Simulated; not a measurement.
**A series of single points on C**

System: C (P6₃/mmc, 4 atoms in the cell).
Method: Kohn-Sham DFT of a periodic cell, revPBE with D4, built-in PAW, no spin polarisation.

The 6 runs differ only in the geometry, by an even scaling of the cell at fixed fractional positions. The structure derives from an entry of the Crystallography Open Database.

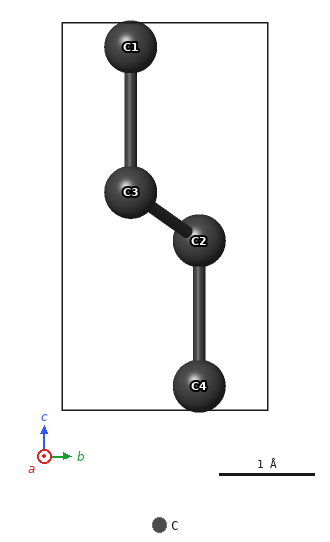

Figure 1. The structure of run 4 (ball-and-stick view of the cell of the calculation, along the a axis; atoms are numbered from 1 in the order of the input).

### Input of run 4
```yaml
crystal:
  lattice:
    - [2.5221, 0.0, 0.0]
    - [-1.26105, 2.1842026709, 0.0]
    - [0.0, 0.0, 4.1186]
  atoms:
    - { symbol: C, position: [0.6666666667, 0.3333333333, 0.9375] }
    - { symbol: C, position: [0.3333333333, 0.6666666667, 0.4375] }
    - { symbol: C, position: [0.6666666667, 0.3333333333, 0.5625] }
    - { symbol: C, position: [0.3333333333, 0.6666666667, 0.0625] }
hamiltonian:
  xc: revpbe
  pseudopotentials: { kind: paw }
  dispersion: d4
kpoints:
  mp_grid: { grid: [12, 12, 7] }
scf:
  occupations: { method: fermi_dirac, width: 0.05 }
output:
  forces: true
  stress: true
  eigenvalues: true
```

Command:
```bash
dft run input.yaml --threads 2 --pin off --max-ram 5120MiB --backend cpu --events-out ev --progress --plain --runs-dir out
```

Lattice vectors (Å) and fractional positions of run 4:
```
   2.522100    0.000000    0.000000
  -1.261050    2.184203    0.000000
   0.000000    0.000000    4.118600
C   0.666667  0.333333  0.937500
C   0.333333  0.666667  0.437500
C   0.666667  0.333333  0.562500
C   0.333333  0.666667  0.062500
```

Run 2 differs from it as follows:
```diff
-    - [2.5221, 0.0, 0.0]
-    - [-1.26105, 2.1842026709, 0.0]
-    - [0.0, 0.0, 4.1186]
+    - [2.4880133891, 0.0, 0.0]
+    - [-1.2440066945, 2.1546827999, 0.0]
+    - [0.0, 0.0, 4.0629364197]
```

### Results, with one run withheld

| run | volume per atom (Å³) | free energy per atom, from the lowest run given (meV) | pressure (GPa) | gap on the mesh (eV) |
| --- | --- | --- | --- | --- |
| 1 | 5.332 | 19.73 | 24.64 | 3.20 |
| 2 | 5.445 | ? | ? | ? |
| 3 | 5.559 | 0.00 | 3.87 | 3.35 |
| 4 | 5.672 | 0.50 | −5.13 | 3.42 |
| 5 | 5.786 | 7.05 | −13.31 | 3.49 |
| 6 | 6.012 | 36.29 | −27.51 | 3.61 |

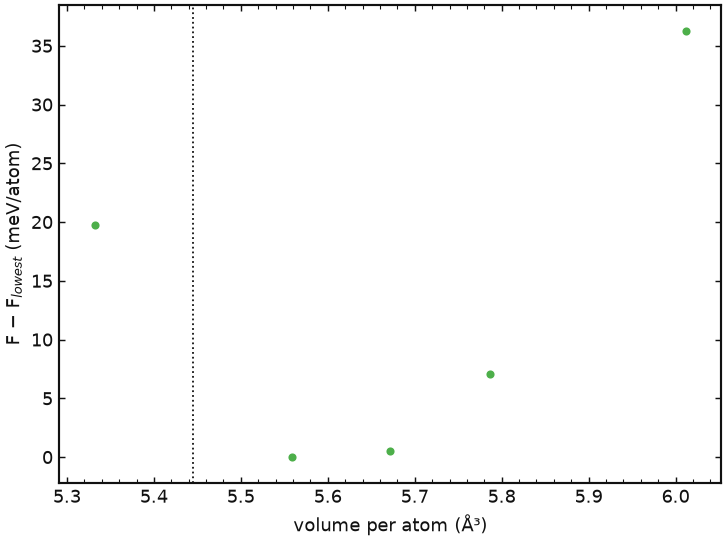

Figure 2. Free energy per atom of the runs given; the dotted line marks run 2.

Fit the runs given and predict run 2.

A cubic polynomial in V^(−2/3) (the Birch–Murnaghan form), fitted to the 5 runs given, misses them by at most 0.03 meV per atom. With x = V^(−2/3) − 0.31469 Å⁻², it reads F = 0.25505 − 760.38 x + 1.7659e+05 x² − 1.4798e+05 x³ (meV per atom). At run 2 it gives 6.26 meV per atom, and the run itself gives 6.19. The slope of the fit gives a pressure −dF/dV of 13.80 GPa there, and the run prints 13.77 GPa. The fit has its minimum at 5.607 Å³ per atom, where V d²F/dV² gives 448 GPa. Cell shape and fractional positions are held, so this is the stiffness under even scaling; the relaxed bulk modulus wasn't computed. The gap on the mesh goes, without turning, from 3.20 eV in run 1 to 3.61 eV in run 6; run 2 has 3.28 eV. These are gaps of this functional on this mesh, which can miss the band edges; they aren't the measured gap.

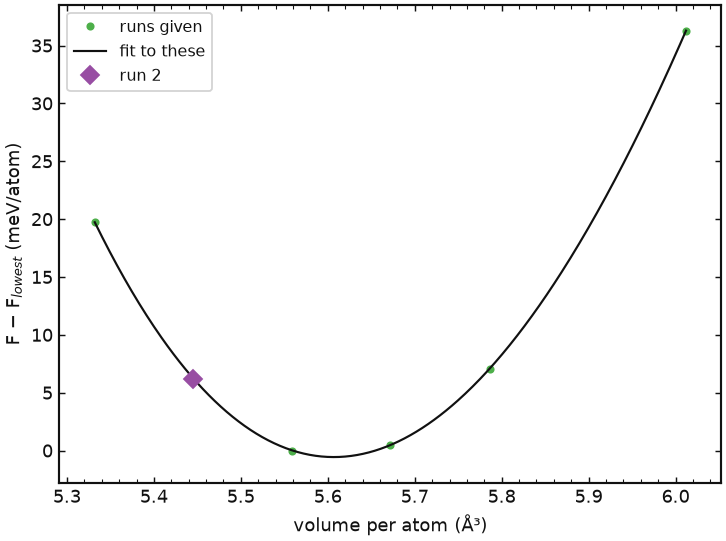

Figure 3. The fit and the withheld run.

### Output, shortened to warnings, some set-up lines, iterations and results (run 2)
```
Basis set: ecut = 420 eV, 391 PW (Γ), exchange–correlation on 36×36×60 points (8 copies of the dense FFT grid, shifted against one another)
Symmetry: 24 space group operations
k-points: 76 of 1008
Initial density: superposition of atomic densities (neutral atoms: chi_scale 0, normalization atom), corrected by the library's trained network
[...]
SCF iter   1: F=—  HF=-1008.677891 eV  |F-HF|=—  |Δ(HF+E_count)|=         —  Δρ=6.86e-3  dr2=4.81e-3  ethr=1.77e-3  ⟨swp⟩=5.8  Hψ=5370  notcnv=0
SCF iter   2: F=—  HF=-1008.676719 eV  |F-HF|=—  |Δ(HF+E_count)|=   1.17e-3  Δρ=2.85e-3  dr2=6.68e-4  ethr=3.01e-5  ⟨swp⟩=1.8  Hψ=1890  notcnv=0
SCF iter   3: F=—  HF=-1008.676785 eV  |F-HF|=—  |Δ(HF+E_count)|=   6.61e-5  Δρ=3.82e-4  dr2=8.59e-6  ethr=4.17e-6  ⟨swp⟩=2.5  Hψ=1521  notcnv=0
SCF iter   4: F=—  HF=-1008.676798 eV  |F-HF|=—  |Δ(HF+E_count)|=   1.31e-5  Δρ=2.61e-5  dr2=1.36e-7  ethr=5.37e-8  ⟨swp⟩=2.2  Hψ=1484  notcnv=0
SCF iter   5: F=-1008.676798 eV  HF=-1008.676798 eV  |F-HF|=6.24e-9  |Δ(HF+E_count)|=   1.45e-8  Δρ=6.77e-6  dr2=7.51e-9  ethr=8.48e-10  ⟨swp⟩=2.6  Hψ=1530  notcnv=0
SCF iter   6: F=-1008.676798 eV  HF=-1008.676798 eV  |F-HF|=7.40e-11  |Δ(HF+E_count)|=   7.69e-9  Δρ=5.39e-7  dr2=1.86e-11  ethr=4.69e-11  ⟨swp⟩=1.8  Hψ=2871  notcnv=0
SCF 1 converged in 6 iterations: F = -1008.676798 eV  dr2 = 1.86e-11
SCF converged after 6 iterations
Free energy (F): -1008.676798 eV
Harris-Foulkes:  -1008.676798 eV  (|F-HF|=7.40e-11)
Internal energy: -1008.676798 eV  (E = F + TS)
E sigma→0 (E₀):  -1008.676798 eV
Fermi energy:    16.114432 eV
--- Per-component energies (eV) ---
  E_band       = 78.384474
  E_kinetic    = 374.713044
  E_local      = -238.808806  (includes V_loc(G=0)·N_el)
  E_nonlocal   = 105.918176
  E_hartree    = 53.310561
  E_xc         = -196.705768
  E_vxc        = -244.174794  (∫ρ·V_xc dr)
  E_paw        = -400.577697  (= ΣΔE_a)
  E_vpaw       = -25.884304  (= ΣTr[D̂ρ^β])
  E_aug_tail   = 0.000029  (compensation charges beyond the density's cutoff)
  E_ewald      = -704.410550
  E_disp       = -2.069115  (pairwise vdW)
  E_core_change = -0.046670  (= ΣΔE_core)
  E_smearing   = -0.000000  (= −TS)
  E_closure    = -0.000000  (closes the sum)
  Σ components = -1008.676798   (vs F -1008.676798, Δ=0.00e0)
--- Forces (eV/Å), atoms counted from 1 ---
  atom   1  C     -0.00000000     0.00000000    -0.04975838
  atom   2  C     -0.00000000    -0.00000000    -0.04975838
  atom   3  C      0.00000000     0.00000000     0.04975838
  atom   4  C      0.00000000    -0.00000000     0.04975838
  max |Σ_I F_I| component: 4.39e-17 eV/Å
--- Stress (GPa, compression-positive) ---
        4.519786      -0.000000      -0.000000
       -0.000000       4.519786       0.000000
       -0.000000       0.000000      32.258254
  P = ⅓ Tr σ = 13.7659 GPa (137.659 kbar)
```

Notes: Points of doubt noted for this run: forces on files of another functional.

Run times: 6 timed runs behind this (revPBE+D4 single point; inputs of 4 atoms) took 1.2 to 1.8 s of wall time each (median 1.3 s), on 2 threads of Intel Xeon at 2.6 GHz (Ice Lake). The hosts were shared, so the times are rough. The program was a development build.
